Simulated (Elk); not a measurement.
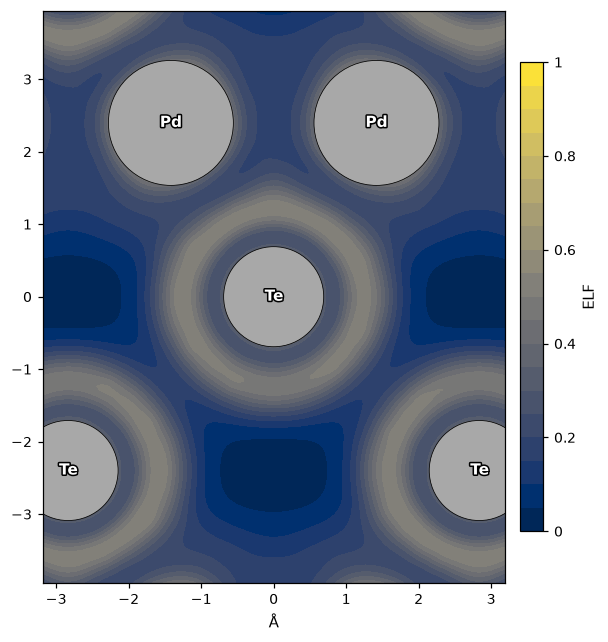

Figure. TePd. Electron localisation function on the (110) plane of the conventional cell. Grey discs cover the atomic cores.

Space group P6₃/mmc.

Level of theory: Kohn-Sham DFT of a periodic cell, PBEsol, APW+lo converged in Elk.

What do the fields say about this system?

Answer.
- Atoms in the plane: Te and Pd.
- Te–Pd (2.79 Å): the ELF peaks at about 0.55 in the valence shell of Te, 1.2 Å from its nucleus, and drops to about 0.20 between the two atoms: no shared electron pair shows on this line.

Cost: the PBEsol single point behind this (4 atoms in its input) took 41 s of wall time on 8 threads of AMD EPYC 9R45 (Zen 5). The command was `OMP_NUM_THREADS=8 elk`. The host was shared, so the time is rough.
